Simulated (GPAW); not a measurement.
# Bands of GeSe along high-symmetry lines

A single layer of GeSe with a rectangular cell, 2.8 Å from its lowest to its highest nuclei, a = 3.820 Å and b = 4.380 Å in the plane. The plot shows bands computed with LDA in GPAW (a plane-wave cutoff of 450 eV). Dots are the computed points. Zero is the top of the valence band.

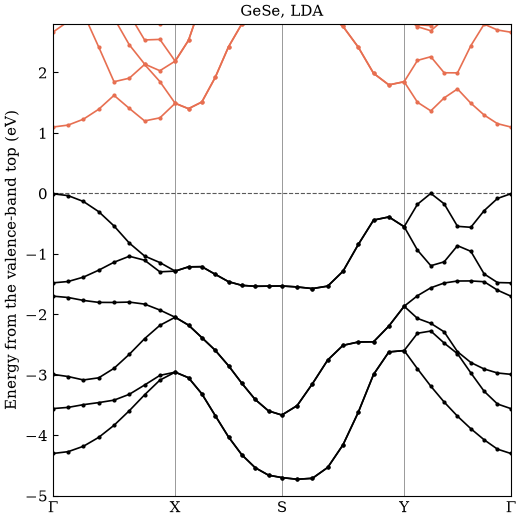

Along this path the valence-band top lies between Y and Γ (about 25 % of the way from Y) and the conduction-band bottom at Γ. The gap is 1.10 eV, only 6 meV less than the smallest vertical one. The top valence bands (6 of them) reach down to −4.7 eV. Gaps from LDA tend to fall short of measured ones, often by a third or more. Spin–orbit coupling isn't included.

Measured cost of this study's runs, whether or not they are used above (GPAW, LDA, GeSe, 4 atoms, cutoff 450 eV), all on 4 MPI ranks of Arm Neoverse V2, shared host:

| run | k-mesh | wall time |
| --- | --- | --- |
| SCF | 10×8×1 | 17 s |
| bands | – | 10 s |

Each time is that of one step. Some steps read the files of earlier runs, which need not all be listed here.
